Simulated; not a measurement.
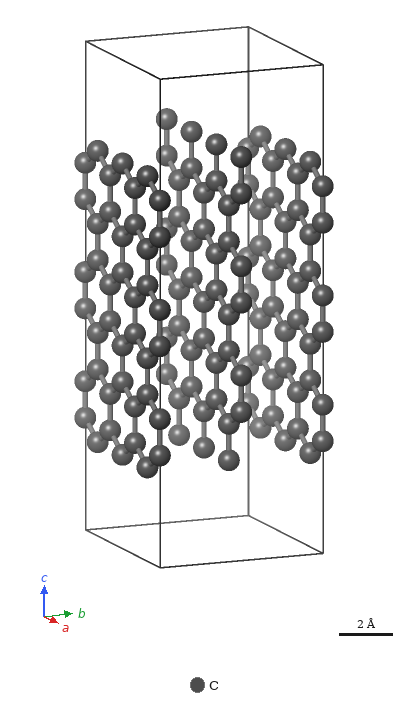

*The structure (ball-and-stick view of the 3 × 1 repeat of the cell, with the vacuum cut short, seen slightly off an axis). An atom can appear more than once, as a periodic image.*

Near neighbours in the periodic cell (some may lie outside the picture): C has 2 C at 1.42 Å; C has 1 C at 1.42 Å; C has 3 C at 1.42 Å.

**Single-point calculation, with input and output: C (part 1 of 2)**

- system: C (slab, 24 atoms in the cell)
- method: DFT PBE+D3(BJ), scalar-relativistic, plane waves, PAW, no spin polarisation

The structure derives from an entry of the Crystallography Open Database. It belongs to a series of runs on one base structure; here: (1 0 0) slab cut from the bulk. Figures and captions count atoms from 1; the log counts them from 0 in places.

**Input file**
```yaml
crystal:
  lattice:
    - [2.4649796655, 0.0, 0.0]
    - [0.0, 6.7384326307, 0.0]
    - [0.0, 0.0, 27.096831724]
  atoms:
    - { symbol: C, position: [0.5, 0.9974999826, 0.2767851266] }
    - { symbol: C, position: [0.5, 0.4974999826, 0.2767851266] }
    - { symbol: C, position: [0.0, 0.9975000174, 0.3030457] }
    - { symbol: C, position: [0.5, 0.4975000174, 0.3293062733] }
    - { symbol: C, position: [0.0, 0.9974999826, 0.3555668466] }
    - { symbol: C, position: [0.0, 0.4974999826, 0.3555668466] }
    - { symbol: C, position: [0.5, 0.9975000174, 0.38182742] }
    - { symbol: C, position: [0.0, 0.4975000174, 0.4080879933] }
    - { symbol: C, position: [0.5, 0.9974999826, 0.4343485667] }
    - { symbol: C, position: [0.5, 0.4974999826, 0.4343485667] }
    - { symbol: C, position: [0.0, 0.9975000174, 0.46060914] }
    - { symbol: C, position: [0.5, 0.4975000174, 0.4868697133] }
    - { symbol: C, position: [0.0, 0.9974999826, 0.5131302867] }
    - { symbol: C, position: [0.0, 0.4974999826, 0.5131302867] }
    - { symbol: C, position: [0.5, 0.9975000174, 0.53939086] }
    - { symbol: C, position: [0.0, 0.4975000174, 0.5656514333] }
    - { symbol: C, position: [0.5, 0.9974999826, 0.5919120067] }
    - { symbol: C, position: [0.5, 0.4974999826, 0.5919120067] }
    - { symbol: C, position: [0.0, 0.9975000174, 0.61817258] }
    - { symbol: C, position: [0.5, 0.4975000174, 0.6444331534] }
    - { symbol: C, position: [0.0, 0.9974999826, 0.6706937267] }
    - { symbol: C, position: [0.0, 0.4974999826, 0.6706937267] }
    - { symbol: C, position: [0.5, 0.9975000174, 0.6969543] }
    - { symbol: C, position: [0.0, 0.4975000174, 0.7232148734] }
basis:
  ecutwfc: 420
kpoints:
  mp_grid: { grid: [14, 5, 1] }
hamiltonian:
  xc: pbe
  dispersion: d3bj
scf:
  occupations: { method: gaussian, width: 0.1 }
output:
  forces: true
  stress: true
  eigenvalues: true
  write_density: true
  write_potential: true
  elf: true
  volumetric_format: npy
efield:
  axis: 3
  dipole_correction: true
  ramp_width: 0.04
```

Launched with:
```bash
dft run input.yaml --threads 2 --pin off --max-ram 5120MiB --backend cpu --events-out ev --progress --plain --runs-dir out
```

**What the program printed**
```
Engine: dft, x86_64-unknown-linux-gnu
Pseudopotentials: kind: paw
Pseudopotential: C, paw, valence charge 4, recommended cutoff 420 eV (normal), C.paw
Functional definition: PBE
  parameter kappa = 0.804
  parameter beta = 0.06672455060314922
  exchange = pbe_x(kappa = kappa, mu = beta*pi^2/3)
  correlation = pbe_c(beta = beta)
Crystal: 24 atoms, lattice volume = 450.081 Å³
Basis set: ecut = 420 eV, 8717 PW (Γ), exchange–correlation on 36×96×384 points (8 copies of the dense FFT grid, shifted against one another)
Bands: 72, of which v1, the nominal top of the filled ones, is band 48 counted from 1 (47 counted from 0)
Symmetry: 4 space group operations
Space group: Pmm2 (ITA 25), of the structure as read, at distance tolerance 7.7e-5 Å
k-points: 24 of 70
Non-local potential: C, projectors of the file, l = 0: 2, l = 1: 2, l = 2: 1
PAW form: soft (Blöchl's): semilocal exchange-correlation on the pseudo side does not see the compensation charge
PAW one-centre angular grid: C, 110 points (default); XC on 64 Gauss nodes
Initial density: superposition of atomic densities (neutral atoms: chi_scale 0, normalization atom), corrected by the library's trained network
Initial wavefunctions: pseudopotential atomic-orbital guess
Functional: x = pbe(κ = 0.804, μ = 0.2195149727645171), c = pbe(β = 0.06672455060314922)
SCF iter   1: F=—  HF=-6010.181174 eV  |F-HF|=—  |Δ(HF+E_count)|=         —  Δρ=2.73e-2  dr2=7.47e0  ethr=1.77e-3  p=-0.019 e·Å  D=-7.69e-3 V/Å  ΔV_dip=0.21 eV  dr2_dipole=2.80e-1  V_vac-E_F(+/−)=8.10/7.89 eV  ⟨swp⟩=11.6  Hψ=11041  notcnv=0  defer=231
efield: sawtooth ramp at fractional position 0.9800 (placed from the atoms, in the widest stretch of the axis that holds none; the zero of the levels goes with the place), width 0.0400; the density the first Hamiltonian is built on has a dipole p = -0.019 e·Å; the dipole correction subtracts the counter field D = -7.69e-3 V/Å, which shifts the + side's vacuum level by +0.21 eV against the − side's; the planar-averaged density in the ramp window peaks in size at 1.1e-4 e/Å³
preconditioner: auto → LDOS  [metal: Δε(μ)=0.036 eV  Ē_g=14.124 eV  σ=0.100 eV  W_gap=0.20  n_scr=70 (ndim 8)  ℏωp=17.1 eV  f_vac=0.461  D(μ)=5.16/eV (n_scr^D=30)  β→1.0]
SCF iter   2: F=—  HF=-6010.844549 eV  |F-HF|=—  |Δ(HF+E_count)|=   6.63e-1  Δρ=3.49e-2  dr2=2.54e1  ethr=1.77e-3  p=0.034 e·Å  D=1.37e-2 V/Å  ΔV_dip=-0.37 eV  dr2_dipole=9.80e0  V_vac-E_F(+/−)=7.25/7.62 eV  ⟨swp⟩=2.5  Hψ=2954  notcnv=0  defer=417  recentre
SCF iter   3: F=—  HF=-6009.787668 eV  |F-HF|=—  |Δ(HF+E_count)|=    1.06e0  Δρ=1.22e-2  dr2=1.31e0  ethr=1.77e-3  p=-0.005 e·Å  D=-2.21e-3 V/Å  ΔV_dip=0.06 eV  dr2_dipole=1.10e-1  V_vac-E_F(+/−)=7.71/7.66 eV  ⟨swp⟩=2.3  Hψ=2722  notcnv=0  defer=258
SCF iter   4: F=—  HF=-6009.703989 eV  |F-HF|=—  |Δ(HF+E_count)|=   8.37e-2  Δρ=6.98e-3  dr2=3.79e-1  ethr=1.36e-3  p=-0.017 e·Å  D=-6.65e-3 V/Å  ΔV_dip=0.18 eV  dr2_dipole=8.49e-3  V_vac-E_F(+/−)=7.63/7.45 eV  ⟨swp⟩=2.0  Hψ=2000  notcnv=0  defer=310
SCF iter   5: F=—  HF=-6009.683060 eV  |F-HF|=—  |Δ(HF+E_count)|=   2.09e-2  Δρ=3.67e-3  dr2=7.93e-2  ethr=3.95e-4  p=-0.018 e·Å  D=-7.32e-3 V/Å  ΔV_dip=0.20 eV  dr2_dipole=3.65e-3  V_vac-E_F(+/−)=7.52/7.32 eV  ⟨swp⟩=1.3  Hψ=1408  notcnv=0  defer=368
SCF iter   6: F=—  HF=-6009.677492 eV  |F-HF|=—  |Δ(HF+E_count)|=   5.57e-3  Δρ=2.48e-3  dr2=3.02e-2  ethr=8.26e-5  p=-0.021 e·Å  D=-8.45e-3 V/Å  ΔV_dip=0.23 eV  dr2_dipole=3.54e-5  V_vac-E_F(+/−)=7.49/7.26 eV  ⟨swp⟩=2.0  Hψ=2150  notcnv=0  defer=368
SCF iter   7: F=—  HF=-6009.672644 eV  |F-HF|=—  |Δ(HF+E_count)|=   4.85e-3  Δρ=7.90e-4  dr2=9.45e-3  ethr=3.14e-5  p=-0.024 e·Å  D=-9.59e-3 V/Å  ΔV_dip=0.26 eV  dr2_dipole=4.86e-3  V_vac-E_F(+/−)=7.48/7.22 eV  ⟨swp⟩=2.1  Hψ=2423  notcnv=0  defer=363
SCF iter   8: F=—  HF=-6009.672640 eV  |F-HF|=—  |Δ(HF+E_count)|=   4.17e-6  Δρ=4.99e-4  dr2=4.19e-3  ethr=9.84e-6  p=-0.023 e·Å  D=-9.40e-3 V/Å  ΔV_dip=0.25 eV  dr2_dipole=1.27e-3  V_vac-E_F(+/−)=7.49/7.23 eV  ⟨swp⟩=1.3  Hψ=1746  notcnv=0  defer=361
SCF iter   9: F=—  HF=-6009.672638 eV  |F-HF|=—  |Δ(HF+E_count)|=   1.53e-6  Δρ=2.60e-4  dr2=7.28e-4  ethr=4.37e-6  p=-0.023 e·Å  D=-9.29e-3 V/Å  ΔV_dip=0.25 eV  dr2_dipole=1.30e-4  V_vac-E_F(+/−)=7.49/7.24 eV  ⟨swp⟩=2.0  Hψ=1614  notcnv=0  defer=361
SCF iter  10: F=—  HF=-6009.672603 eV  |F-HF|=—  |Δ(HF+E_count)|=   3.52e-5  Δρ=1.45e-4  dr2=2.16e-4  ethr=7.59e-7  p=-0.023 e·Å  D=-9.27e-3 V/Å  ΔV_dip=0.25 eV  dr2_dipole=2.81e-7  V_vac-E_F(+/−)=7.49/7.24 eV  ⟨swp⟩=2.0  Hψ=2117  notcnv=0  defer=361
SCF iter  11: F=—  HF=-6009.672606 eV  |F-HF|=—  |Δ(HF+E_count)|=   3.26e-6  Δρ=9.60e-5  dr2=1.04e-4  ethr=2.25e-7  p=-0.023 e·Å  D=-9.15e-3 V/Å  ΔV_dip=0.25 eV  dr2_dipole=4.05e-6  V_vac-E_F(+/−)=7.50/7.25 eV  ⟨swp⟩=2.4  Hψ=2070  notcnv=0  defer=361
SCF iter  12: F=—  HF=-6009.672600 eV  |F-HF|=—  |Δ(HF+E_count)|=   6.52e-6  Δρ=3.70e-5  dr2=1.16e-5  ethr=1.08e-7  p=-0.023 e·Å  D=-9.14e-3 V/Å  ΔV_dip=0.25 eV  dr2_dipole=1.76e-6  V_vac-E_F(+/−)=7.50/7.25 eV  ⟨swp⟩=2.1  Hψ=1602  notcnv=0  defer=361
SCF iter  13: F=—  HF=-6009.672816 eV  |F-HF|=—  |Δ(HF+E_count)|=   2.17e-4  Δρ=2.07e-5  dr2=4.57e-6  ethr=1.21e-8  p=-0.023 e·Å  D=-9.11e-3 V/Å  ΔV_dip=0.25 eV  dr2_dipole=2.18e-6  V_vac-E_F(+/−)=7.50/7.26 eV  ⟨swp⟩=2.2  Hψ=2118  notcnv=0  defer=362
SCF iter  14: F=—  HF=-6009.672817 eV  |F-HF|=—  |Δ(HF+E_count)|=   6.14e-7  Δρ=1.37e-5  dr2=2.26e-6  ethr=4.76e-9  p=-0.023 e·Å  D=-9.09e-3 V/Å  ΔV_dip=0.25 eV  dr2_dipole=9.99e-7  V_vac-E_F(+/−)=7.50/7.26 eV  ⟨swp⟩=2.2  Hψ=1999  notcnv=0  defer=362
SCF iter  15: F=—  HF=-6009.672818 eV  |F-HF|=—  |Δ(HF+E_count)|=   6.67e-7  Δρ=5.12e-6  dr2=1.87e-7  ethr=2.35e-9  p=-0.023 e·Å  D=-9.06e-3 V/Å  ΔV_dip=0.25 eV  dr2_dipole=4.56e-9  V_vac-E_F(+/−)=7.50/7.26 eV  ⟨swp⟩=2.7  Hψ=2236  notcnv=0  defer=362
SCF iter  16: F=-6009.672818 eV  HF=-6009.672818 eV  |F-HF|=8.48e-8  |Δ(HF+E_count)|=   1.32e-7  Δρ=3.08e-6  dr2=6.64e-8  ethr=1.04e-10  p=-0.023 e·Å  D=-9.05e-3 V/Å  ΔV_dip=0.25 eV  dr2_dipole=7.56e-10  V_vac-E_F(+/−)=7.50/7.26 eV  ⟨swp⟩=31.1  Hψ=18379  notcnv=0
SCF 1 converged in 16 iterations: F = -6009.672818 eV  dr2 = 6.64e-8
  greatest PAW one-centre occupation: 0.719 electrons in one spin orbital (limit 2), on the C atom at site 23 (counted from 0), in its partial waves of l = 0
```

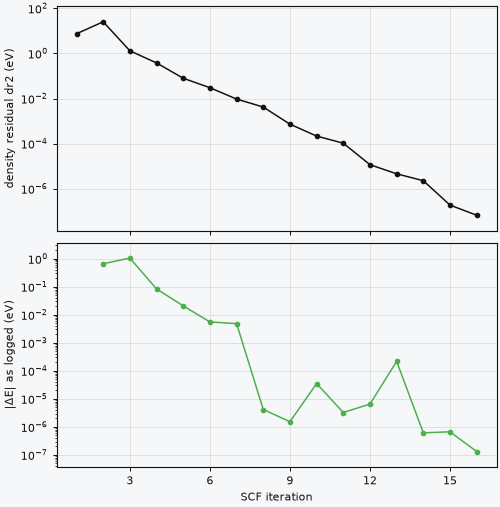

*Convergence of the self-consistent field: density residual dr2 and size of the energy change against the SCF iteration.*

The residual comes down, with one marked jump up, by a factor of about 3, at step 2.

```
WARN: The output density's exchange-correlation potential varies sharply where the density is thin. Do not read a vacuum level from v_tot or v_xc, or from such a field of the output density. On a cell that repeats whose density bears no net charge and no dipole along the vacuum's axis use v_es (v_loc + v_h of the components); under efield.dipole_correction with no amplitude use v_es + v_field, which holds any external_charges[].barrier, or the levels of the report's work_function block, which leave it out; under a non-zero efield.amplitude the vacuum is tilted and has no level; on a cell that repeats and bears such a dipole with no correction it is tilted too, and efield.dipole_correction with no amplitude gives each side of its ramp a level where efield: is served; in a cell that repeats whose density bears a net charge (total_charge, or a fill off its count) it is curved and has none; of a slab under crystal.periodic whose density bears no net charge use v_es, which has a level on each side, short of where the two are joined; of another it falls or rises all the way out and has none; of a slab beside external_charges read slab_vacuum_level instead, which it has where they leave it neutral. The grid or the basis barely resolves most such structure, and the values can differ between equally converged runs; as a rule a tighter scf.convergence.dr2_threshold does not remove it. Where the density itself ripples (under the LDA too) a higher basis.ecutwfc lessens it. The files hold the spikes' plane waves up to the density's cutoff. Files: v_tot_of_output_density and the like, and their columns of v_z.tsv (output.write_potential); v_xc_of_output_density and the like, and their columns of v_comp_z.tsv (output.write_potential_components). Measured: with its Gaussian average of σ = 0.25 Å subtracted twice, the exchange-correlation potential is over 0.1 eV at 27 of the grid points where the equally averaged density (valence and model cores) is under 1e-3 e/Å³, and 0.304 eV at the most among them, at an averaged density of 3.7e-8 e/Å³. The input density's (outcome.potential() and, of a run that writes arrays, v_tot and v_xc) is over 0.1 eV, so measured, at 223 points of its own thin density, 0.170 eV at the most. See output.write_potential in the manual, Limitations
SCF converged after 16 iterations
Free energy (F): -6009.672818 eV
Harris-Foulkes:  -6009.672818 eV  (|F-HF|=8.48e-8)
Internal energy: -6009.629938 eV  (E = F + TS)
E sigma→0 (E₀):  -6009.651378 eV
Entropy (-TS):   -0.042880 eV (-1.787 meV/atom)
Fermi energy:    -0.680421 eV
Dipole field:    D = -0.009030 V/Å  (p = -0.022459 e·Å, saw-weighted, corrected)
Work function:   Φ+ = 7.5015 eV   Φ− = 7.2569 eV
Levels:          The Fermi level and band energies are counted from a zero that moves with the ramp; work functions are not
```

Time and hardware: the PBE+D3(BJ) single point behind this (24 atoms in its input) needed 86 s of wall time on 2 threads of Intel Xeon Platinum 8259CL (Skylake/Cascade Lake), with a peak memory of 1.1 GiB. The host was shared with other jobs. The program was a development build.
